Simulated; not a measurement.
# Atomic motion in the optical modes of EuF₂

EuF₂ in the cubic space group Fm3̄m. Drawn are two of the zone-centre modes. The arrows give direction and relative size of each atom's displacement. Modes computed with PBEsol+U by linear response.

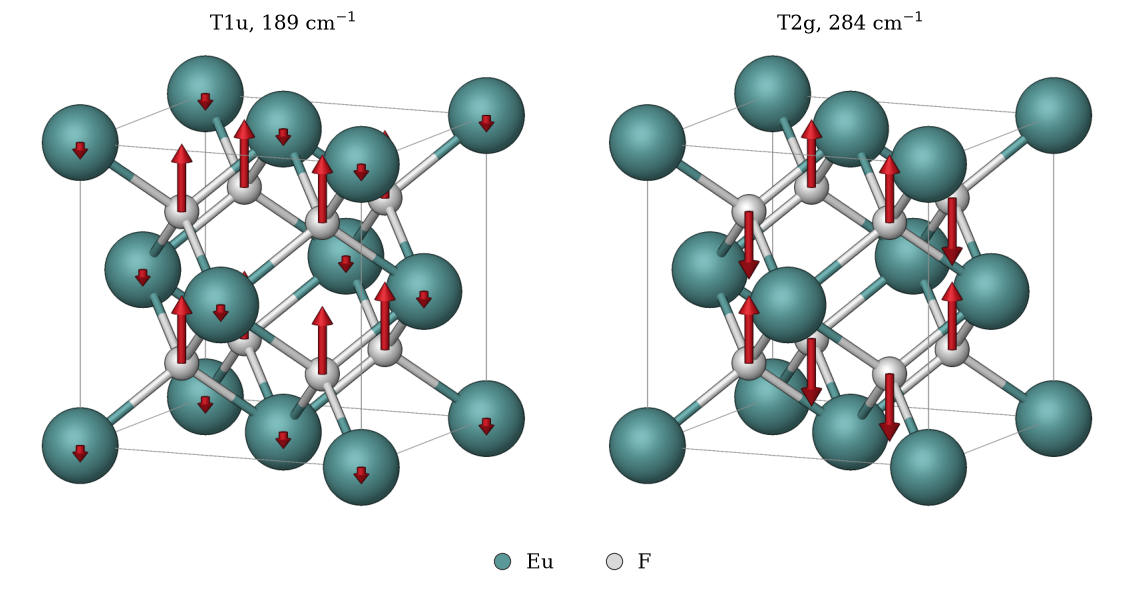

The T1u mode at 189 cm⁻¹ is threefold, so the motion can also point elsewhere; in it F has 80 % of the kinetic energy. The T2g mode at 284 cm⁻¹ is threefold, so the motion can also point elsewhere; in it the Eu atom stays at rest and the F atoms move.

The run is spin-polarised and ferromagnetic; other magnetic orders weren't compared here.

Run time: 21 s on 4 threads of Intel Xeon at 2.70GHz, shared host (DFPT phonons, PBEsol+U, spin-polarised, EuF2, 3 atoms, k-mesh 8×8×8, cutoff 420 eV).
